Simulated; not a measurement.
# Relaxation around an N interstitial in Li₉S₃N

An N interstitial in Li₉S₃N, a crystal with space group Pm3̄m: charge state −3, in a supercell of 105 atoms. The atoms were relaxed with PBEsol.

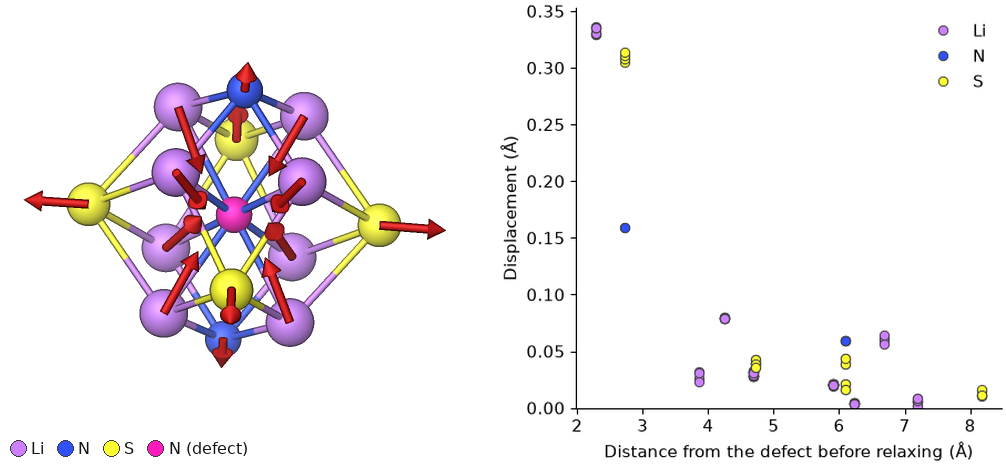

Left: the surroundings of the defect before relaxing, with arrows 4 times as long as the displacements. Right: how far each other atom moves.

The nearest neighbours of the N atom are eight Li. Their distance from it shrinks from 2.28 to 1.95 Å on average. The largest displacement of another atom is 0.34 Å; beyond 5.5 Å, half the shortest distance between a defect and its periodic image, no atom moves by more than 0.07 Å.

Cost of the run (relaxation of atoms, PBEsol, Li24S8N3, 105 atoms, charge -3, k-mesh 1×1×1, cutoff 420 eV): 88 s of wall time on 4 threads of Arm Neoverse V2, shared host.
